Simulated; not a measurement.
# TiO₂: why a crystal expands when it is heated

Anatase (TiO₂) in the tetragonal space group I4₁/amd. Phonons at six volumes (LDA) give the vibrational free energy that is added to the static energy. Triangles mark the minima; the curves are shifted so that they don't overlap.

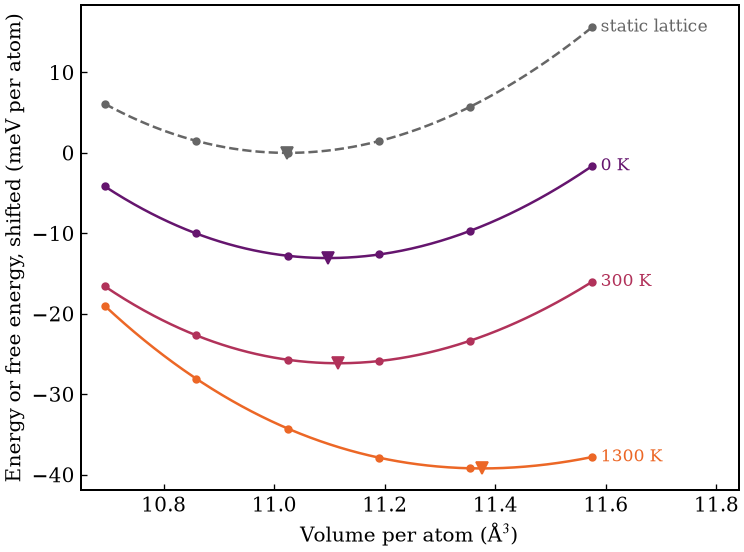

Zero-point vibrations alone move the best volume from 11.02 to 11.10 Å³ per atom, by 0.68 %. At 1300 K the minimum lies at 11.38 Å³, 2.5 % above that at 0 K. Where phonons soften on expansion, a larger volume gains entropy, and with temperature that outweighs the elastic cost.

Unless a measurement is named, the values are calculated.

Run time: 47 s on 1 × NVIDIA GB200 with 18 threads of Arm Neoverse V2, shared host (DFPT phonons, LDA, TiO2, 6 atoms, k-mesh 12×12×12, cutoff 420 eV, q-mesh 4×4×4).
